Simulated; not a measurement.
**PH4+ (singlet): correlated methods under varied settings at distance P1–H3 = 2.530 Å**

What do other methods and options give for PH4+ (singlet) at this geometry, and how long do they take?

Computed with an electronic-structure code, Gaussian basis. Level: the settings change from run to run.

12 further runs of the same task are left out: 10 that didn't finish, 2 set aside as unsound or not needed.

## Step 1: The system

The geometry derives from a PBE0/def2-TZVP stationary point (not a proven minimum). One bond is set to the value named and the two fragments are kept rigid.

5 atoms, charge 1, spin multiplicity 1.

Atoms are counted from 1 here; the program's logs count them from 0.

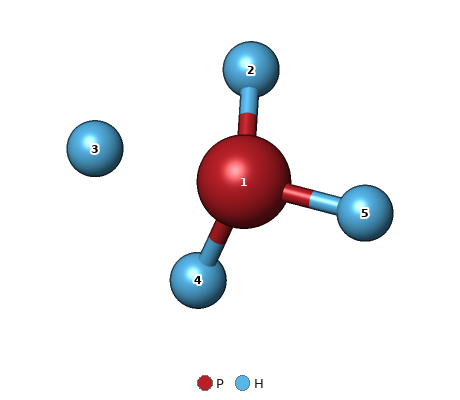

The geometry (phosphorus red, hydrogen blue); atoms are numbered from 1 in the order of the file.

## Step 2: CCSDTQ on RHF/6-31G

File in.yaml:

```yaml
crystal:
  periodic: [false, false, false]
  atoms:
    - {symbol: P, position_ang: [0.018829, 0.018717, -0.018778]}
    - {symbol: H, position_ang: [0.826002, 0.829000, 0.789723]}
    - {symbol: H, position_ang: [-1.446068, -1.437507, 1.442176]}
    - {symbol: H, position_ang: [-0.787494, 0.825735, -0.831382]}
    - {symbol: H, position_ang: [0.828958, -0.792406, -0.823471]}
basis:
  gaussian: {orbitals: 6-31G}
total_charge: 1
magnetization: {spin_polarized: false}
correlation: {method: ccsdtq, electrons: valence}
```

The run is started by

```bash
> dft run in.yaml --threads 1 --pin off --events-out ev --progress --plain --max-ram 2393MiB
```

Standard output:

```text
Functional definition: HF
  name "HF"
  cite "Fock, Z. Phys. 61, 126 (1930) doi:10.1007/BF01340294"
  parent pbe
  exchange = exact_x
  correlation = 0
447 factors; integrals over basis functions are off by at most 4.6e-8 eV
mean field evaluation 1: about -9319.8712 eV, gradient 1.4e1 eV
mean field evaluation 2: about -9319.8719 eV, gradient 1.4e1 eV
mean field evaluation 4: about -9321.3073 eV, gradient 1.3e0 eV
mean field evaluation 8: about -9321.3187 eV, gradient 2.3e-6 eV
mean field evaluation 16: about -9321.3220 eV, gradient 1.7e-2 eV
mean field evaluation 32: about -9315.2756 eV, gradient 3.4e0 eV
mean field -9321.31866476 eV, -342.5521427130 hartree, gradient 8.7e-7 eV, S^2 0.000000; 2 other end points of the search recorded, 0 dependent functions left out; unrestricted orbitals would lower it
unrestricted determinant -9322.33044898 eV, -342.5893250977 hartree, S^2 0.7809
5 core orbitals not correlated: weight in the atoms' cores, before any rotation towards them, 1.000 or more for the frozen orbitals, at most 0.000 for the correlated occupied ones
reference -9321.31866476 eV, -342.5521427130 hartree; 4, 4 occupied and 12, 12 virtual orbitals, 447 factors
second order -2.35211744 eV of doubles, -0.00000000 eV of singles
cycle   1  -2.91818600 eV  change   -6.0e-1 eV  update   1.1e-1
cycle   2  -3.53010505 eV  change   -6.1e-1 eV  update   6.7e-2
cycle   3  -3.60844176 eV  change   -7.8e-2 eV  update   2.2e-2
cycle   4  -3.58690615 eV  change    2.2e-2 eV  update   6.7e-3
cycle   5  -3.59379966 eV  change   -6.9e-3 eV  update   1.9e-3
cycle   6  -3.59190525 eV  change    1.9e-3 eV  update   4.9e-4
cycle   7  -3.59168205 eV  change    2.2e-4 eV  update   1.6e-4
cycle   8  -3.59202012 eV  change   -3.4e-4 eV  update   7.2e-5
cycle   9  -3.59201459 eV  change    5.5e-6 eV  update   2.2e-5
cycle  10  -3.59199469 eV  change    2.0e-5 eV  update   8.6e-6
cycle  11  -3.59199677 eV  change   -2.1e-6 eV  update   3.8e-6
cycle  12  -3.59199912 eV  change   -2.4e-6 eV  update   1.3e-6
cycle  13  -3.59200003 eV  change   -9.1e-7 eV  update   3.8e-7
WARN: these amplitudes may be one of several solutions (largest doubles amplitude 0.39, level shift 0.27 eV)
Total energy: -9324.91066479 eV, -342.6841462794 hartree
```

Run time: 2.9 s. Hardware: 1 thread of Arm Neoverse V1, shared host.

From the report: correlation -3.5920 eV; T1 0.037; largest double amplitude 0.39. The report flags that the cluster equations may have other roots.

## Step 3: CCSD on UHF/6-31G

Edit in.yaml of step 2 so:

```diff
@@ -11,3 +11,4 @@
 total_charge: 1
-magnetization: {spin_polarized: false}
-correlation: {method: ccsdtq, electrons: valence}
+magnetization: {spin_polarized: true, initial_magnetization: 0}
+correlation: {method: ccsd, electrons: outside_noble_gas}
+output: {forces: true}
```

The command is unchanged.

Standard output:

```text
Functional definition: HF
  name "HF"
  cite "Fock, Z. Phys. 61, 126 (1930) doi:10.1007/BF01340294"
  parent pbe
  exchange = exact_x
  correlation = 0
268 factors; integrals over basis functions are off by at most 2.3e-4 eV
mean field evaluation 1: about -9319.8712 eV, gradient 1.0e1 eV
mean field evaluation 2: about -9319.8718 eV, gradient 1.0e1 eV
mean field evaluation 4: about -9321.3072 eV, gradient 8.9e-1 eV
mean field evaluation 8: about -9321.3196 eV, gradient 1.2e-2 eV
mean field evaluation 16: about -9321.3186 eV, gradient 1.9e-6 eV
mean field evaluation 32: about -9322.3288 eV, gradient 3.8e-2 eV
mean field evaluation 64: about -9322.3303 eV, gradient 4.4e-5 eV
mean field evaluation 96: about -9319.3591 eV, gradient 5.9e0 eV
mean field evaluation 128: about -9321.3220 eV, gradient 3.1e-2 eV
mean field -9322.33032162 eV, -342.5893204172 hartree, gradient 1.3e-6 eV, S^2 0.780940; 6 other end points of the search recorded, 0 dependent functions left out
determinant -9322.33032162 eV, -342.5893204172 hartree, with singles and doubles -9324.71970723 eV, -342.6771287186 hartree
determinant -9321.31856610 eV, -342.5521390875 hartree, with singles and doubles -9324.82821443 eV, -342.6811162846 hartree
5 core orbitals not correlated: weight in the atoms' cores, before any rotation towards them, 1.000 or more for the frozen orbitals, at most 0.000 for the correlated occupied ones
reference -9322.33032162 eV, -342.5893204172 hartree; 4, 4 occupied and 12, 12 virtual orbitals, 268 factors
second order -1.49285847 eV of doubles, -0.00000000 eV of singles
cycle   1  -2.39251939 eV  change   -3.1e-3 eV  update   8.3e-3
cycle   2  -2.40039908 eV  change   -7.9e-3 eV  update   6.5e-3
cycle   3  -2.40873463 eV  change   -8.3e-3 eV  update   5.0e-3
cycle   4  -2.42768400 eV  change   -1.9e-2 eV  update   4.3e-3
cycle   5  -2.45600373 eV  change   -2.8e-2 eV  update   2.9e-3
cycle   6  -2.46415404 eV  change   -8.2e-3 eV  update   9.6e-4
cycle   7  -2.46542247 eV  change   -1.3e-3 eV  update   1.7e-4
cycle   8  -2.46522670 eV  change    2.0e-4 eV  update   4.4e-5
cycle   9  -2.46522984 eV  change   -3.1e-6 eV  update   1.4e-5
cycle  10  -2.46524543 eV  change   -1.6e-5 eV  update   5.1e-6
cycle  11  -2.46524774 eV  change   -2.3e-6 eV  update   1.4e-6
the calculation of the forces begins
Total energy: -9324.79556937 eV, -342.6799166008 hartree
Atom 0 at     0.018829     0.018717    -0.018778 Å, force    -1.063607    -1.057310     1.060745 eV/Å
Atom 1 at     0.826002     0.829000     0.789723 Å, force     0.199296     0.201459     0.484879 eV/Å
Atom 2 at    -1.446068    -1.437507     1.442176 Å, force     1.148103     1.141305    -1.145012 eV/Å
Atom 3 at    -0.787494     0.825735    -0.831382 Å, force    -0.484340     0.200076    -0.201981 eV/Å
Atom 4 at     0.828958    -0.792406    -0.823471 Å, force     0.200549    -0.485530    -0.198630 eV/Å
Dipole moment:    -0.044318    -0.044055     0.044199 e Å
```

It took 0.6 s on 1 thread of Arm Neoverse V1, shared host.

From the report: ⟨S²⟩ of the determinant 0.781 (pure singlet: 0.00); correlation -2.4652 eV; T1 0.096; largest double amplitude 0.45. The determinant is far from a pure spin state, so its energy mixes those of several spin states (harmless only where they are near-degenerate, as at dissociation).

## Step 4: CCSDT on UHF/cc-pVDZ

Edit in.yaml of step 3 so:

```diff
@@ -9,6 +9,5 @@
 basis:
-  gaussian: {orbitals: 6-31G}
+  gaussian: {orbitals: cc-pVDZ}
 total_charge: 1
 magnetization: {spin_polarized: true, initial_magnetization: 0}
-correlation: {method: ccsd, electrons: outside_noble_gas}
-output: {forces: true}
+correlation: {method: ccsdt, electrons: outside_noble_gas}
```

The command is unchanged.

Standard output:

```text
Functional definition: HF
  name "HF"
  cite "Fock, Z. Phys. 61, 126 (1930) doi:10.1007/BF01340294"
  parent pbe
  exchange = exact_x
  correlation = 0
687 factors; integrals over basis functions are off by at most 2.6e-7 eV
mean field evaluation 1: about -9321.5435 eV, gradient 1.1e1 eV
mean field evaluation 2: about -9321.5641 eV, gradient 1.1e1 eV
mean field evaluation 4: about -9323.3478 eV, gradient 1.3e0 eV
mean field evaluation 8: about -9323.3737 eV, gradient 4.5e-4 eV
mean field evaluation 16: about -9324.3972 eV, gradient 2.1e-4 eV
mean field evaluation 32: about -9324.3972 eV, gradient 9.1e-7 eV
mean field evaluation 64: about -9324.3972 eV, gradient 1.2e-6 eV
mean field evaluation 96: about -9324.3937 eV, gradient 3.3e-1 eV
mean field evaluation 128: about -9324.3971 eV, gradient 3.0e-2 eV
mean field -9324.39715451 eV, -342.6652751247 hartree, gradient 7.0e-6 eV, S^2 0.778483; 6 other end points of the search recorded, 0 dependent functions left out
determinant -9324.39715451 eV, -342.6652751247 hartree, with singles and doubles -9328.40464600 eV, -342.8125477208 hartree
determinant -9323.37370965 eV, -342.6276642198 hartree, with singles and doubles -9328.49867477 eV, -342.8160032143 hartree
5 core orbitals not correlated: weight in the atoms' cores, before any rotation towards them, 1.000 or more for the frozen orbitals, at most 0.000 for the correlated occupied ones
reference -9324.39715451 eV, -342.6652751247 hartree; 4, 4 occupied and 29, 29 virtual orbitals, 687 factors
second order -2.97247134 eV of doubles, -0.00000000 eV of singles
cycle   1  -3.51578100 eV  change   -5.4e-1 eV  update   6.4e-2
cycle   2  -3.82963685 eV  change   -3.1e-1 eV  update   3.6e-2
cycle   3  -3.87215118 eV  change   -4.3e-2 eV  update   2.7e-2
cycle   4  -3.94646157 eV  change   -7.4e-2 eV  update   2.5e-2
cycle   5  -4.16670244 eV  change   -2.2e-1 eV  update   2.1e-2
cycle   6  -4.23290887 eV  change   -6.6e-2 eV  update   1.2e-2
cycle   7  -4.31256943 eV  change   -8.0e-2 eV  update   6.7e-3
cycle   8  -4.30656730 eV  change    6.0e-3 eV  update   2.9e-3
cycle   9  -4.31333059 eV  change   -6.8e-3 eV  update   7.9e-4
cycle  10  -4.31018728 eV  change    3.1e-3 eV  update   5.0e-4
cycle  11  -4.31047445 eV  change   -2.9e-4 eV  update   1.6e-4
cycle  12  -4.31039191 eV  change    8.3e-5 eV  update   5.3e-5
cycle  13  -4.31039789 eV  change   -6.0e-6 eV  update   2.5e-5
cycle  14  -4.31037949 eV  change    1.8e-5 eV  update   8.8e-6
cycle  15  -4.31037905 eV  change    4.4e-7 eV  update   3.7e-6
cycle  16  -4.31037943 eV  change   -3.8e-7 eV  update   1.7e-6
cycle  17  -4.31038013 eV  change   -7.1e-7 eV  update   6.5e-7
Total energy: -9328.70753464 eV, -342.8236786730 hartree
```

Run time: 4.8 s. Hardware: 1 thread of Arm Neoverse V1, shared host.

From the report: ⟨S²⟩ of the determinant 0.778 (pure singlet: 0.00); correlation -4.3104 eV; T1 0.114; largest double amplitude 0.48. The determinant is far from a pure spin state, so its energy mixes those of several spin states (harmless only where they are near-degenerate, as at dissociation).

## Step 5: CCSD on UHF/6-31G

Edit in.yaml of step 4 so:

```diff
@@ -9,5 +9,6 @@
 basis:
-  gaussian: {orbitals: cc-pVDZ}
+  gaussian: {orbitals: 6-31G}
 total_charge: 1
 magnetization: {spin_polarized: true, initial_magnetization: 0}
-correlation: {method: ccsdt, electrons: outside_noble_gas}
+correlation: {method: ccsd, electrons: all}
+output: {forces: true}
```

Same command.

Standard output:

```text
Functional definition: HF
  name "HF"
  cite "Fock, Z. Phys. 61, 126 (1930) doi:10.1007/BF01340294"
  parent pbe
  exchange = exact_x
  correlation = 0
268 factors; integrals over basis functions are off by at most 2.3e-4 eV
mean field evaluation 1: about -9319.8712 eV, gradient 1.0e1 eV
mean field evaluation 2: about -9319.8718 eV, gradient 1.0e1 eV
mean field evaluation 4: about -9321.3072 eV, gradient 8.9e-1 eV
mean field evaluation 8: about -9321.3196 eV, gradient 1.2e-2 eV
mean field evaluation 16: about -9321.3186 eV, gradient 1.9e-6 eV
mean field evaluation 32: about -9322.3288 eV, gradient 3.8e-2 eV
mean field evaluation 64: about -9322.3303 eV, gradient 4.4e-5 eV
mean field evaluation 96: about -9319.3591 eV, gradient 5.9e0 eV
mean field evaluation 128: about -9321.3220 eV, gradient 3.1e-2 eV
mean field -9322.33032162 eV, -342.5893204172 hartree, gradient 1.3e-6 eV, S^2 0.780940; 6 other end points of the search recorded, 0 dependent functions left out
determinant -9322.33032162 eV, -342.5893204172 hartree, with singles and doubles -9324.80023141 eV, -342.6800879276 hartree
determinant -9321.31856610 eV, -342.5521390875 hartree, with singles and doubles -9324.91184418 eV, -342.6841896213 hartree
reference -9322.33032162 eV, -342.5893204172 hartree; 9, 9 occupied and 12, 12 virtual orbitals, 268 factors
second order -1.58625619 eV of doubles, -0.00000000 eV of singles
cycle   1  -2.47250700 eV  change   -2.6e-3 eV  update   8.7e-3
cycle   2  -2.47966757 eV  change   -7.2e-3 eV  update   6.8e-3
cycle   3  -2.48867037 eV  change   -9.0e-3 eV  update   5.2e-3
cycle   4  -2.51124981 eV  change   -2.3e-2 eV  update   4.5e-3
cycle   5  -2.53791061 eV  change   -2.7e-2 eV  update   2.8e-3
cycle   6  -2.54632992 eV  change   -8.4e-3 eV  update   1.0e-3
cycle   7  -2.54768644 eV  change   -1.4e-3 eV  update   1.9e-4
cycle   8  -2.54752606 eV  change    1.6e-4 eV  update   4.9e-5
cycle   9  -2.54751623 eV  change    9.8e-6 eV  update   1.5e-5
cycle  10  -2.54753443 eV  change   -1.8e-5 eV  update   5.8e-6
cycle  11  -2.54753772 eV  change   -3.3e-6 eV  update   1.5e-6
the calculation of the forces begins
Total energy: -9324.87785934 eV, -342.6829407015 hartree
Atom 0 at     0.018829     0.018717    -0.018778 Å, force    -1.066406    -1.060091     1.063535 eV/Å
Atom 1 at     0.826002     0.829000     0.789723 Å, force     0.199145     0.201305     0.484234 eV/Å
Atom 2 at    -1.446068    -1.437507     1.442176 Å, force     1.150560     1.143748    -1.147463 eV/Å
Atom 3 at    -0.787494     0.825735    -0.831382 Å, force    -0.483696     0.199924    -0.201827 eV/Å
Atom 4 at     0.828958    -0.792406    -0.823471 Å, force     0.200397    -0.484885    -0.198480 eV/Å
Dipole moment:    -0.044694    -0.044430     0.044574 e Å
```

It took 1 s on 1 thread of Arm Neoverse V1, shared host.

From the report: ⟨S²⟩ of the determinant 0.781 (pure singlet: 0.00); correlation -2.5475 eV; T1 0.064; largest double amplitude 0.45. The determinant is far from a pure spin state, so its energy mixes those of several spin states (harmless only where they are near-degenerate, as at dissociation).

## Step 6: CCSDT on RHF/6-31G

Edit in.yaml of step 5 so:

```diff
@@ -11,4 +11,4 @@
 total_charge: 1
-magnetization: {spin_polarized: true, initial_magnetization: 0}
-correlation: {method: ccsd, electrons: all}
-output: {forces: true}
+magnetization: {spin_polarized: false}
+correlation: {method: ccsdt, electrons: valence}
+accuracy: high
```

Same command.

Standard output:

```text
Functional definition: HF
  name "HF"
  cite "Fock, Z. Phys. 61, 126 (1930) doi:10.1007/BF01340294"
  parent pbe
  exchange = exact_x
  correlation = 0
471 factors; integrals over basis functions are off by at most 2.7e-9 eV
mean field evaluation 1: about -9319.8711 eV, gradient 1.4e1 eV
mean field evaluation 2: about -9319.8722 eV, gradient 1.4e1 eV
mean field evaluation 4: about -9321.3074 eV, gradient 1.3e0 eV
mean field evaluation 8: about -9321.3187 eV, gradient 1.5e-6 eV
mean field evaluation 16: about -9321.3095 eV, gradient 1.3e0 eV
mean field evaluation 32: about -9319.2434 eV, gradient 1.7e1 eV
mean field -9321.31866476 eV, -342.5521427133 hartree, gradient 1.3e-8 eV, S^2 0.000000; 2 other end points of the search recorded, 0 dependent functions left out; unrestricted orbitals would lower it
unrestricted determinant -9322.33044899 eV, -342.5893250980 hartree, S^2 0.7809
5 core orbitals not correlated: weight in the atoms' cores, before any rotation towards them, 1.000 or more for the frozen orbitals, at most 0.000 for the correlated occupied ones
reference -9321.31866476 eV, -342.5521427133 hartree; 4, 4 occupied and 12, 12 virtual orbitals, 471 factors
second order -2.35211747 eV of doubles, -0.00000000 eV of singles
cycle   1  -2.91818709 eV  change   -6.0e-1 eV  update   1.1e-1
cycle   2  -3.52224652 eV  change   -6.0e-1 eV  update   6.6e-2
cycle   3  -3.60408371 eV  change   -8.2e-2 eV  update   2.2e-2
cycle   4  -3.58411698 eV  change    2.0e-2 eV  update   6.6e-3
cycle   5  -3.58954585 eV  change   -5.4e-3 eV  update   1.8e-3
cycle   6  -3.58783799 eV  change    1.7e-3 eV  update   4.6e-4
cycle   7  -3.58776981 eV  change    6.8e-5 eV  update   1.5e-4
cycle   8  -3.58809440 eV  change   -3.2e-4 eV  update   6.7e-5
cycle   9  -3.58809314 eV  change    1.3e-6 eV  update   2.2e-5
cycle  10  -3.58808280 eV  change    1.0e-5 eV  update   6.6e-6
cycle  11  -3.58808446 eV  change   -1.7e-6 eV  update   2.1e-6
cycle  12  -3.58808653 eV  change   -2.1e-6 eV  update   8.4e-7
cycle  13  -3.58808672 eV  change   -1.9e-7 eV  update   2.2e-7
cycle  14  -3.58808660 eV  change    1.2e-7 eV  update   8.2e-8
cycle  15  -3.58808654 eV  change    6.0e-8 eV  update   2.8e-8
cycle  16  -3.58808264 eV  change    3.9e-6 eV  update   1.2e-6
cycle  17  -3.58807899 eV  change    3.6e-6 eV  update   5.9e-7
cycle  18  -3.58807890 eV  change    9.0e-8 eV  update   7.9e-8
cycle  19  -3.58807891 eV  change   -9.0e-9 eV  update   2.3e-8
cycle  20  -3.58807892 eV  change   -1.6e-8 eV  update   9.2e-9
cycle  21  -3.58807892 eV  change    2.6e-9 eV  update   3.1e-9
cycle  22  -3.58807892 eV  change    1.7e-9 eV  update  7.7e-10
cycle  23  -3.58807892 eV  change   2.2e-11 eV  update  2.6e-10
WARN: these amplitudes may be one of several solutions (largest doubles amplitude 0.39, level shift 0.27 eV)
Total energy: -9324.90674368 eV, -342.6840021816 hartree
```

Run time: 0.69 s. Hardware: 1 thread of Arm Neoverse V1, shared host.

From the report: correlation -3.5881 eV; T1 0.037; largest double amplitude 0.39. The report flags that the cluster equations may have other roots.

## Step 7: CCSDT(Q) on UHF/6-31G

Edit in.yaml of step 6 so:

```diff
@@ -11,4 +11,4 @@
 total_charge: 1
-magnetization: {spin_polarized: false}
-correlation: {method: ccsdt, electrons: valence}
+magnetization: {spin_polarized: true, initial_magnetization: 0}
+correlation: {method: ccsdt_q, electrons: outside_noble_gas}
 accuracy: high
```

Same command.

Standard output:

```text
Functional definition: HF
  name "HF"
  cite "Fock, Z. Phys. 61, 126 (1930) doi:10.1007/BF01340294"
  parent pbe
  exchange = exact_x
  correlation = 0
471 factors; integrals over basis functions are off by at most 2.7e-9 eV
mean field evaluation 1: about -9319.8711 eV, gradient 1.0e1 eV
mean field evaluation 2: about -9319.8722 eV, gradient 1.0e1 eV
mean field evaluation 4: about -9321.3074 eV, gradient 9.0e-1 eV
mean field evaluation 8: about -9321.3187 eV, gradient 3.6e-6 eV
mean field evaluation 16: about -9321.3187 eV, gradient 5.8e-6 eV
mean field evaluation 32: about -9322.3304 eV, gradient 1.4e-8 eV
mean field evaluation 64: about -9321.3187 eV, gradient 6.7e-9 eV
mean field evaluation 96: about -9322.3304 eV, gradient 4.0e-2 eV
mean field evaluation 128: about -9322.3028 eV, gradient 8.7e-1 eV
mean field -9322.33044900 eV, -342.5893250980 hartree, gradient 1.2e-8 eV, S^2 0.780943; 6 other end points of the search recorded, 0 dependent functions left out
determinant -9322.33044900 eV, -342.5893250980 hartree, with singles and doubles -9324.71978659 eV, -342.6771316352 hartree
determinant -9321.31866476 eV, -342.5521427133 hartree, with singles and doubles -9324.82830292 eV, -342.6811195368 hartree
5 core orbitals not correlated: weight in the atoms' cores, before any rotation towards them, 1.000 or more for the frozen orbitals, at most 0.000 for the correlated occupied ones
reference -9322.33044900 eV, -342.5893250980 hartree; 4, 4 occupied and 12, 12 virtual orbitals, 471 factors
second order -1.49288130 eV of doubles, -0.00000000 eV of singles
cycle   1  -1.86971011 eV  change   -3.8e-1 eV  update   5.6e-2
cycle   2  -2.09832130 eV  change   -2.3e-1 eV  update   3.4e-2
cycle   3  -2.15352551 eV  change   -5.5e-2 eV  update   2.6e-2
cycle   4  -2.27828830 eV  change   -1.2e-1 eV  update   2.3e-2
cycle   5  -2.44493886 eV  change   -1.7e-1 eV  update   1.9e-2
cycle   6  -2.51212133 eV  change   -6.7e-2 eV  update   1.2e-2
cycle   7  -2.59244082 eV  change   -8.0e-2 eV  update   5.4e-3
cycle   8  -2.57192980 eV  change    2.1e-2 eV  update   3.8e-3
cycle   9  -2.57620478 eV  change   -4.3e-3 eV  update   7.3e-4
cycle  10  -2.57432764 eV  change    1.9e-3 eV  update   2.8e-4
cycle  11  -2.57475678 eV  change   -4.3e-4 eV  update   1.4e-4
cycle  12  -2.57489673 eV  change   -1.4e-4 eV  update   5.2e-5
cycle  13  -2.57486711 eV  change    3.0e-5 eV  update   2.4e-5
cycle  14  -2.57482988 eV  change    3.7e-5 eV  update   1.1e-5
cycle  15  -2.57482815 eV  change    1.7e-6 eV  update   3.4e-6
cycle  16  -2.57482221 eV  change    5.9e-6 eV  update   1.3e-6
cycle  17  -2.57482109 eV  change    1.1e-6 eV  update   5.2e-7
cycle  18  -2.57481993 eV  change    1.2e-6 eV  update   2.7e-7
cycle  19  -2.57481964 eV  change    3.0e-7 eV  update   9.9e-8
cycle  20  -2.57481976 eV  change   -1.3e-7 eV  update   5.4e-8
cycle  21  -2.57481965 eV  change    1.2e-7 eV  update   3.5e-8
cycle  22  -2.57481963 eV  change    1.4e-8 eV  update   4.2e-8
cycle  23  -2.57481952 eV  change    1.1e-7 eV  update   3.0e-8
cycle  24  -2.57481934 eV  change    1.8e-7 eV  update   2.4e-8
cycle  25  -2.57481927 eV  change    7.4e-8 eV  update   9.8e-9
cycle  26  -2.57481926 eV  change    1.2e-8 eV  update   4.0e-9
cycle  27  -2.57481925 eV  change    1.2e-9 eV  update   1.6e-9
cycle  28  -2.57481925 eV  change  -2.9e-10 eV  update  8.1e-10
cycle  29  -2.57481925 eV  change    1.6e-9 eV  update  2.9e-10
cycle  30  -2.57481925 eV  change   5.0e-10 eV  update  1.0e-10
perturbative correction -0.00565933 eV, -0.0002079764 hartree
WARN: these amplitudes may be one of several solutions (largest doubles amplitude 0.52, level shift 0.00 eV)
Total energy: -9324.91092757 eV, -342.6841559367 hartree
```

Wall time 3.4 s (1 thread of Arm Neoverse V1, shared host).

From the report: ⟨S²⟩ of the determinant 0.781 (pure singlet: 0.00); correlation -2.5805 eV; T1 0.111; largest double amplitude 0.52. The determinant is far from a pure spin state, so its energy mixes those of several spin states (harmless only where they are near-degenerate, as at dissociation). The report flags that the cluster equations may have other roots.

(Continued in part 2 of 2.)
